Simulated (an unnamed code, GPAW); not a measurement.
**Accuracy in the optics of VS2 (model structure)**

Aim: to see which settings the spectrum of VS2 (model structure) depends on. The cell was made here by substitution or stacking, whether or not such a phase is known. The cell is first relaxed with the unnamed code.

Program: GPAW 26.7.0. Level of theory: DFT, PBE, plane-wave PAW (GPAW data sets), scalar-relativistic, RPA, optical limit. Results are calculated unless marked as measured.

## 1. The starting structure

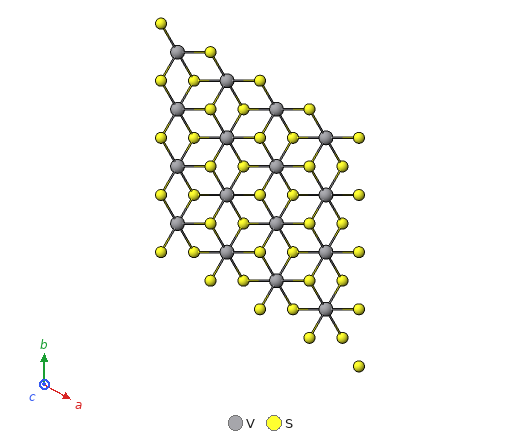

The starting structure, seen from above (vanadium grey, sulfur yellow). 4×4×1 cells are drawn. Bonds to atoms that aren't drawn are left out. Some periodic images of atoms are drawn too.

The cell holds 3 atoms: 1 V and 2 S. Cell: a = 3.125 Å, b = 3.125 Å, c = 29.513 Å, α = 90.0°, β = 90.0°, γ = 120.0°. All Se replaced by S in a single layer of VSe2. Vacuum lies along c. The height across the vacuum is the one that the program set for its solve, not the one typed.

As a file:

```cif
data_structure
_symmetry_space_group_name_H-M 'P 1'
_symmetry_Int_Tables_number 1
_cell_length_a 3.1245
_cell_length_b 3.1245
_cell_length_c 29.5126
_cell_angle_alpha 90.000
_cell_angle_beta 90.000
_cell_angle_gamma 120.000
_cell_volume 249.52
loop_
_atom_site_label
_atom_site_type_symbol
_atom_site_fract_x
_atom_site_fract_y
_atom_site_fract_z
_atom_site_occupancy
V1 V 0.33333 0.66667 0.32303 1
S2 S 0.00000 0.00000 0.37142 1
S3 S 0.66667 0.33333 0.27464 1
```

## 2. Relaxation

Spectra hang on bond lengths, so the cell is first brought to its minimum.

This step: DFT, PBE, plane-wave PAW, default files, scalar-relativistic, relaxation (unnamed code).

The input, input.yaml:

```yaml
crystal:
  lattice:
    - [3.1245038186, 0.0, 0.0]
    - [-1.5622519093, 2.7058996812, 0.0]
    - [0.0, 0.0, 19.067]
  atoms:
    - { symbol: V, position: [0.3333333333, 0.6666666667, 0.5], spin: 2.0 }
    - { symbol: S, position: [0.0, 0.0, 0.57490141] }
    - { symbol: S, position: [0.6666666667, 0.3333333333, 0.42509859] }
  periodic: [true, true, false]
magnetization:
  spin_polarized: true
kpoints:
  mp_grid: { grid: [8, 8, 1] }
scf:
  occupations: { method: fermi_dirac, width: 0.05 }
hamiltonian:
  xc: pbe
output:
  forces: true
  stress: true
relax:
  f_tol: 0.02
  max_steps: 50
  cell: {}
```

Run with:

```bash
dft run input.yaml --threads 1 --pin off --max-ram 4096MiB --backend cpu --events-out ev --progress --plain --runs-dir out
```

Numbers of over 12 decimals in the logs are rounded to 6 here.

The log of the run:

```text
[...]
F+E_penalty+E_count = -4719.15071030 eV   max|allowed force component| = 3.696e-4 eV/Å   (the final SCF, on the basis selected at the relaxed cell)
  cell:  # Å, volume = 259.8538 Å³
    - [3.188568, 0.0, 0.0]
    - [-1.594284, 2.761381, 0.0]
    - [0.0, 0.0, 29.51258073788]
  atoms:
    - { symbol: V, position: [0.333333, 0.666667, 0.323032] }
    - { symbol: S, position: [0, 0, 0.372787] }
    - { symbol: S, position: [0.666667, 0.333333, 0.273277] }
[key lines of the parts left out:]
SCF converged after 10 iterations
Magnetization: 0.6157 μB (12.8079 up, 12.1921 down)
Free energy (F): -4719.150710 eV
Fermi energy:    -5.489776 eV
P = ½ c Tr σ = 0.0114 N/m
```

The job ended after 35 s (1 thread of Arm Neoverse V1, shared host; peak memory 0.52 GiB).

With the open boundary the program solves in a cell lengthened to 29.5 Å along the normal; volumes below are of that cell.

Step by step:

| step | energy less that of the first step (eV) | largest force component (eV/Å) | volume (Å³) |
| --- | --- | --- | --- |
| 1 | 0.0000 | 1.0293 | 249.52 |
| 2 | -0.0789 | 0.1636 | 253.83 |
| 3 | -0.0886 | 0.0164 | 259.08 |
| 4 | -0.0887 | 0.0006 | 259.85 |
| 5* | -0.0891 | 0.0004 | 259.85 |

Relaxation steps marked * repeat the geometry before them on a plane-wave basis chosen anew for their cell, so energy and pressure can jump there.

Forces are held to the 12 operations that the run works with; a distortion that breaks them can't arise in this run.

| cell as run | before | after | change |
| --- | --- | --- | --- |
| a (Å) | 3.125 | 3.189 | +2.1 % |
| b (Å) | 3.125 | 3.189 | +2.1 % |

The atoms that moved most (Å, along periodic axes as changes of fractional coordinates times the final cell, across vacuum about the mean position):

| atom | dx | dy | dz | length |
| --- | --- | --- | --- | --- |
| S2 | 0.000 | 0.000 | 0.040 | 0.040 |
| S3 | 0.000 | 0.000 | -0.040 | 0.040 |

Final coordinates:

```xyz
3
Lattice="3.1886 0.0000 0.0000 -1.5943 2.7614 0.0000 0.0000 0.0000 29.5126" Properties=species:S:1:pos:R:3
V     0.0000    1.8409    9.5335
S     0.0000    0.0000   11.0019
S     1.5943    0.9205    8.0651
```

The relaxation ends with a largest force component of 3.7e-4 eV/Å.

## 3. Ground state

The self-consistent density comes first; it also tells whether there is a gap, which decides the occupations and the need for a Drude term.

This step: DFT, PBE, plane-wave PAW (GPAW data sets), scalar-relativistic, ground state (GPAW 26.7.0).

The cell differs from the one that the last finished run ended in (c 29.513 → 19.067 Å).

The input, gs.py:

```python
from ase import Atoms
from ase.dft.bandgap import bandgap
from gpaw import GPAW, PW, FermiDirac

atoms = Atoms(['V', 'S', 'S'],
              cell=[[3.188567678196, 0.000000000000, 0.000000000000],
                    [-1.594283839098, 2.761380611004, 0.000000000000],
                    [0.000000000000, 0.000000000000, 19.067000000000]],
              scaled_positions=[[0.333333333333, 0.666666666667, 0.500000000000],
                                [1.000000000000, 1.000000000000, 0.577012299500],
                                [0.666666666667, 0.333333333333, 0.422987700500]],
              pbc=[True, True, False])
atoms.set_initial_magnetic_moments([2.0, 0.0, 0.0])
atoms.calc = GPAW(mode=PW(400), xc='PBE', kpts={'size': (8, 8, 1), 'gamma': True},
                  occupations=FermiDirac(0.05), maxiter=150, txt='gs.txt')
print('energy (eV)', atoms.get_potential_energy())
print('Fermi level (eV)', atoms.calc.get_fermi_level())
print('valence electrons', atoms.calc.get_number_of_electrons())
print('gap (eV)', bandgap(atoms.calc, output=None)[0])
print('direct gap (eV)', bandgap(atoms.calc, direct=True, output=None)[0])
print('moments', atoms.get_magnetic_moments().round(3).tolist())
atoms.calc.write('gs.gpw')
```

Run with:

```bash
OMP_NUM_THREADS=1 python gs.py
```

The log of the run:

```text
__  _  _
 | _ |_)|_||  |
 |__||  | ||/\| - 26.7.0

Versions:
  Python: 3.12.14
  ASE:    3.29.0
  Numpy:  2.5.5
  Scipy:  1.18.1
  Libxc:  7.0.0

Input parameters:
  mode=PW(ecut=400.0),
  kpts=MonkhorstPack(size=(8, 8, 1), gamma=True),
  maxiter=150,
  occupations=Occupations(name='fermi-dirac', width=0.05, fixmagmom=False),
  xc=XC(name='PBE')

Diagonalizing LCAO Hamiltonian
Converting LCAO to pw mode

             S
[...]
|         18 |         3.449 |     0.000 |         3.479 |     0.000 |
|        ... |               |           |               |           |
|         20 |         5.105 |     0.000 |         5.170 |     0.000 |

No gap
No difference between direct/indirect transitions
vacuum-level: 3.780  # V

--- standard output ---
energy (eV) -19.239707
Fermi level (eV) -1.715032
valence electrons 25.0
gap (eV) 0.0
direct gap (eV) 0.0
moments [0.584, -0.022, -0.022]
[key lines of the parts left out:]
Converged in 14 steps
Free energy:     -19.242283
dipole moment: (-5.396544, -8.709949, 0.000003)  # |e|*Ang
```

Read-outs, printed or worked out from the files:

- energy: -19.24 eV
- Fermi energy: -1.715 eV
- electrons: 25
- site moments: 0.584, -0.022, -0.022 μB

There are states at the Fermi level within the smearing, so the occupations stay smeared and the carriers get a Drude term.

## 4. Bands for the response

At the fixed density, many empty bands are solved on the mesh of the response, since the spectrum sums over them.

This step: DFT, PBE, plane-wave PAW (GPAW data sets), scalar-relativistic, bands at fixed density (GPAW 26.7.0).

The input, nscf.py:

```python
from ase.dft.bandgap import bandgap
from gpaw import GPAW, FermiDirac

calc = GPAW('gs.gpw').fixed_density(kpts={'size': (28, 28, 1), 'gamma': True}, nbands=51, convergence={'bands': 45},
                                    occupations=FermiDirac(0.05), txt='nscf.txt')
print('gap (eV)', bandgap(calc, output=None)[0])
print('direct gap (eV)', bandgap(calc, direct=True, output=None)[0])
print('top band over the Fermi level (eV)', min(calc.get_eigenvalues(kpt=k)[44] for k in range(len(calc.get_ibz_k_points()))) - calc.get_fermi_level())
calc.write('full.gpw', mode='all')
```

Run with:

```bash
OMP_NUM_THREADS=1 python nscf.py
```

The log of the run:

```text
Diagonalizing LCAO Hamiltonian
Converting LCAO to pw mode
convergence criteria:
- Maximum integral of absolute [eigenst]ate change: 4e-08 eV^2 / valence electron
maximum number of iterations: 150

SCF iterations
|iter     |      energy | eigst |  dens |  magmom |
|iter:   1||             | +3.36 |       |  +0.6177|
|iter:   2||             | +2.15 |       |  +0.6177|
|iter:   3||             | +1.41 |       |  +0.6177|
[...]
|iter:  14||             | -6.61 |       |  +0.6177|
|iter:  15||             | -7.09 |       |  +0.6177|
|iter:  16||             | -7.49c|       |  +0.6177|
SCF steps: 16
  __  _  _
 | _ |_)|_||  |
 |__||  | ||/\| - 26.7.0

Versions:
  Python: 3.12.14
  ASE:    3.29.0
  Numpy:  2.5.5
  Scipy:  1.18.1
  Libxc:  7.0.0

Input parameters:
  mode=PW(ecut=400.0),
  convergence={'bands': 45},
  gpts=array([15, 15, 90]),
  kpts=MonkhorstPack(size=(28, 28, 1), gamma=True),
  maxiter=150,
  nbands=51,
  occupations=Occupations(name='fermi-dirac', width=0.05, fixmagmom=False),
  parallel={},
  xc=XC(name='PBE')

--- standard output ---
gap (eV) 0.0
direct gap (eV) 0.0
top band over the Fermi level (eV) 17.791022
```

## 5. Dielectric function, RPA

Transitions between filled and empty bands, summed over the zone, give the optical response, so mesh, band count and broadening shape it.

The induced potential is part of this response.

This step: DFT, PBE, plane-wave PAW (GPAW data sets), scalar-relativistic, RPA, optical limit (GPAW 26.7.0).

The input, df.py:

```python
from gpaw.response.df import DielectricFunction

df = DielectricFunction('full.gpw', frequencies={'type': 'nonlinear', 'domega0': 0.03, 'omega2': 8},
                        ecut=50,
                        eta=0.1,
                        nbands=45,
                        truncation='2D',
                        rate=0.1,
                        txt='df.txt')
for direction in ['x', 'z']:
    df.get_polarizability(xc='RPA', direction=direction, filename=f'df_{direction}.csv')
```

Run with:

```bash
OMP_NUM_THREADS=1 python df.py
```

The log of the run:

```text
Using integrator: PointIntegrator
NonLinearFrequencyDescriptor(from 0.000 to 89.005 eV, 530 points)
Nonperiodic BCs:  [False False  True]
Using integrator: PointIntegrator
NonLinearFrequencyDescriptor(from 0.000 to 89.005 eV, 530 points)
Nonperiodic BCs:  [False False  True]
Using integrator: PointIntegrator

Calculating chi0 body with:
    Ground state adapter containing:
    Number of spins: 2
    Number of kpoints: 784
    Number of irreducible kpoints: 80
    Number of completely occupied states: 10
    Number of partially occupied states: 15

[...]
Integral kind: spectral function wings

Calculating drude chi0 with:
    Number of frequency points:530
    Plasma frequency decay rate: 0.1 eV

    Ground state adapter containing:
    Number of spins: 2
    Number of kpoints: 784
    Number of irreducible kpoints: 80
    Number of completely occupied states: 10
    Number of partially occupied states: 15

Symmetries of q_c:
    Direct symmetries (Uq -> q): 6
    Indirect symmetries (TUq -> q): 6
In total 12 allowed symmetries.

80 groups of equivalent kpoints. 89.795918% reduction.

Integral kind: intraband
Plasma frequency:
[[1.9 -0.j 0.  +0.j 0.  -0.j]
 [0.  +0.j 1.9 -0.j 0.  +0.j]
 [0.  +0.j 0.  +0.j 0.01+0.j]]
```

Read-outs, printed or worked out from the files:

```
strongest absorbance peak : 4.074 eV
peak absorbance           : 13.38 %
```

The absorbance of the free sheet, E ∥ x has structure finer than the step of the table below, so its rows give means over 1 eV, whole bins alone (the curve runs from 0.305 to 17.7 eV). Peaks (eV: height): 1.0: 9.86, 4.1: 13.4, 10.9: 12.0, 13.4: 7.33.

The absorbance of the free sheet, E ∥ x by photon energy; means over each step:

| photon energy (eV) | absorbance of the free sheet, E ∥ x (%) |
| --- | --- |
| 1 | 7.20 |
| 2 | 4.12 |
| 3 | 6.07 |
| 4 | 11.3 |
| 5 | 10.8 |
| 6 | 6.49 |
| 7 | 4.43 |
| 8 | 5.39 |
| 9 | 8.24 |
| 10 | 10.1 |
| 11 | 10.9 |
| 12 | 7.44 |
| 13 | 6.74 |
| 14 | 6.79 |
| 15 | 5.58 |
| 16 | 4.77 |
| 17 | 4.53 |

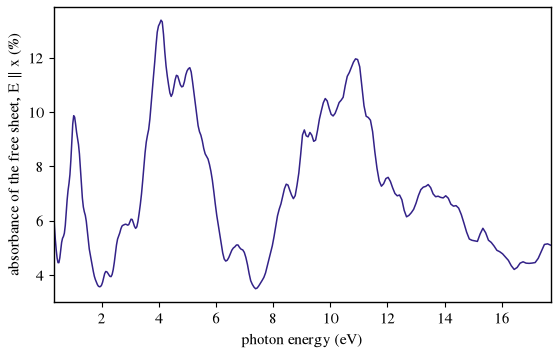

Absorbance of the free sheet, E ∥ x, plotted against photon energy.

## 6. Fewer bands

The geometry of step 5 again, with the band count changed.

How many empty bands does the window need?

df.py: that of step 5 with these lines changed.

```diff
@@ -5,3 +5,3 @@
                         eta=0.1,
-                        nbands=45,
+                        nbands=23,
                         truncation='2D',
@@ -9,3 +9,3 @@
                         txt='df.txt')
-for direction in ['x', 'z']:
+for direction in ['x']:
     df.get_polarizability(xc='RPA', direction=direction, filename=f'df_{direction}.csv')
```

Run with:

```bash
OMP_NUM_THREADS=1 python df.py
```

The log of the run:

```text
Using integrator: PointIntegrator
NonLinearFrequencyDescriptor(from 0.000 to 76.487 eV, 515 points)
Nonperiodic BCs:  [False False  True]
Using integrator: PointIntegrator
NonLinearFrequencyDescriptor(from 0.000 to 76.487 eV, 515 points)
Nonperiodic BCs:  [False False  True]
Using integrator: PointIntegrator

Calculating chi0 body with:
    Ground state adapter containing:
    Number of spins: 2
    Number of kpoints: 784
    Number of irreducible kpoints: 80
    Number of completely occupied states: 10
    Number of partially occupied states: 15

[...]
Integral kind: spectral function wings

Calculating drude chi0 with:
    Number of frequency points:515
    Plasma frequency decay rate: 0.1 eV

    Ground state adapter containing:
    Number of spins: 2
    Number of kpoints: 784
    Number of irreducible kpoints: 80
    Number of completely occupied states: 10
    Number of partially occupied states: 15

Symmetries of q_c:
    Direct symmetries (Uq -> q): 6
    Indirect symmetries (TUq -> q): 6
In total 12 allowed symmetries.

80 groups of equivalent kpoints. 89.795918% reduction.

Integral kind: intraband
Plasma frequency:
[[1.9 -0.j 0.  +0.j 0.  -0.j]
 [0.  +0.j 1.9 -0.j 0.  +0.j]
 [0.  +0.j 0.  +0.j 0.01+0.j]]
```

Read-outs, printed or worked out from the files:

| Property | Result |
| --- | --- |
| strongest absorbance peak | 4.076 eV |

The runs together. The absorbance of the free sheet by photon energy; read off at these points:

| photon energy (eV) | base run (%) | fewer bands (%) |
| --- | --- | --- |
| 1.0 | 9.77 | 9.74 |
| 2.0 | 3.67 | 3.65 |
| 3.0 | 6.00 | 6.01 |
| 4.0 | 13.2 | 13.2 |
| 5.0 | 11.5 | 11.7 |
| 6.0 | 6.36 | - |
| 7.0 | 4.78 | - |
| 8.0 | 5.26 | - |
| 9.0 | 8.89 | - |
| 10.0 | 10.00 | - |
| 11.0 | 11.8 | - |
| 12.0 | 7.58 | - |
| 13.0 | 6.64 | - |
| 13.4 | 7.31 | - |
| 14.0 | 6.88 | - |
| 15.0 | 5.27 | - |
| 16.0 | 4.80 | - |
| 17.0 | 4.43 | - |

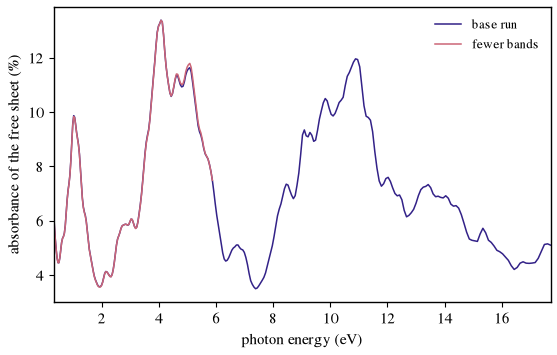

Absorbance of the free sheet against photon energy.

The strongest peak hardly moves (4.074 to 4.076 eV).

## 7. One more variant

In this try the input is made faulty on purpose, to show what that does.

df.py: that of step 6 with these lines changed.

```diff
@@ -4,4 +4,4 @@
                         ecut=50,
-                        eta=0.1,
-                        nbands=23,
+                        eta=2.0,
+                        nbands=45,
                         truncation='2D',
```

Run with:

```bash
OMP_NUM_THREADS=1 python df.py
```

The log of the run:

```text
Using integrator: PointIntegrator
NonLinearFrequencyDescriptor(from 0.000 to 89.005 eV, 530 points)
Nonperiodic BCs:  [False False  True]
Using integrator: PointIntegrator
NonLinearFrequencyDescriptor(from 0.000 to 89.005 eV, 530 points)
Nonperiodic BCs:  [False False  True]
Using integrator: PointIntegrator

Calculating chi0 body with:
    Ground state adapter containing:
    Number of spins: 2
    Number of kpoints: 784
    Number of irreducible kpoints: 80
    Number of completely occupied states: 10
    Number of partially occupied states: 15

    Linear response parametrization:
    q_c: [0.0, 0.0, 0.0]
    Number of frequency points: 530
    Planewave cutoff: 50.0
    Number of bands: 45
    Number of planewaves: 123
    Broadening (eta): 2.0

Integrating chi0 body.

Symmetries of q_c:
    Direct symmetries (Uq -> q): 6
    Indirect symmetries (TUq -> q): 6
In total 12 allowed symmetries.

80 groups of equivalent kpoints. 89.795918% reduction.

Integral kind: spectral function

Calculating chi0 optical extensions with:
    Ground state adapter containing:
    Number of spins: 2
    Number of kpoints: 784
    Number of irreducible kpoints: 80
    Number of completely occupied states: 10
    Number of partially occupied states: 15

    Linear response parametrization:
    Number of frequency points: 530
    Planewave cutoff: 50.0
    Number of bands: 45
    Number of planewaves: 123
    Broadening (eta): 2.0
Integrating chi0 head and wings.

Symmetries of q_c:
    Direct symmetries (Uq -> q): 6
    Indirect symmetries (TUq -> q): 6
In total 12 allowed symmetries.

80 groups of equivalent kpoints. 89.795918% reduction.

Integral kind: spectral function wings

Calculating drude chi0 with:
    Number of frequency points:530
    Plasma frequency decay rate: 0.1 eV

    Ground state adapter containing:
    Number of spins: 2
    Number of kpoints: 784
    Number of irreducible kpoints: 80
    Number of completely occupied states: 10
    Number of partially occupied states: 15

Symmetries of q_c:
    Direct symmetries (Uq -> q): 6
    Indirect symmetries (TUq -> q): 6
In total 12 allowed symmetries.

80 groups of equivalent kpoints. 89.795918% reduction.

Integral kind: intraband
Plasma frequency:
[[1.9 -0.j 0.  +0.j 0.  -0.j]
 [0.  +0.j 1.9 -0.j 0.  +0.j]
 [0.  +0.j 0.  +0.j 0.01+0.j]]
```

The run finished. A setting was moved off its sound value on purpose, so it serves as a test and not as the result.

The fault put into the input: a broadening of electronvolts.

The cure is to go back to the base run's input.

The strongest peak, at 4.07 eV before, now lies at 10.7 eV. The lines are 2 eV wide here and 0.1 eV there, which moves peaks by itself.

The absorbance of the free sheet has structure finer than the step of the table below, so its rows give means over 1 eV, whole bins alone (the curve runs from 0.305 to 17.7 eV). Peaks (eV: height): sound run 1.0: 9.86, 4.1: 13.4, 10.9: 12.0, 13.4: 7.33; this run 10.7: 7.78.

The runs together. Absorbance of the free sheet against photon energy; means over each step:

| photon energy (eV) | sound run (%) | this run (%) |
| --- | --- | --- |
| 1 | 7.20 | 1.95 |
| 2 | 4.12 | 3.03 |
| 3 | 6.07 | 4.57 |
| 4 | 11.3 | 5.96 |
| 5 | 10.8 | 6.71 |
| 6 | 6.49 | 6.71 |
| 7 | 4.43 | 6.51 |
| 8 | 5.39 | 6.64 |
| 9 | 8.24 | 7.14 |
| 10 | 10.1 | 7.62 |
| 11 | 10.9 | 7.74 |
| 12 | 7.44 | 7.43 |
| 13 | 6.74 | 6.97 |
| 14 | 6.79 | 6.51 |
| 15 | 5.58 | 6.04 |
| 16 | 4.77 | 5.59 |
| 17 | 4.53 | 5.24 |

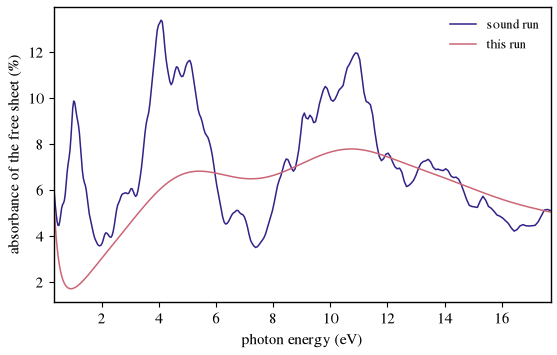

Absorbance of the free sheet, plotted against photon energy.

(Part 1 of 2 ends here.)

[Machine, clock and banner lines and Python warnings are left out of the logs.]

[Logs are printed without paths, hosts, clocks, repeated set-up lines and the standing remarks that a program may print on its own settings, such as how far it seeks lower states.]

[Hosts, paths, dates, database ids (printed as entryN), source tags and the programs' standing remarks are cut or masked in the printed files.]
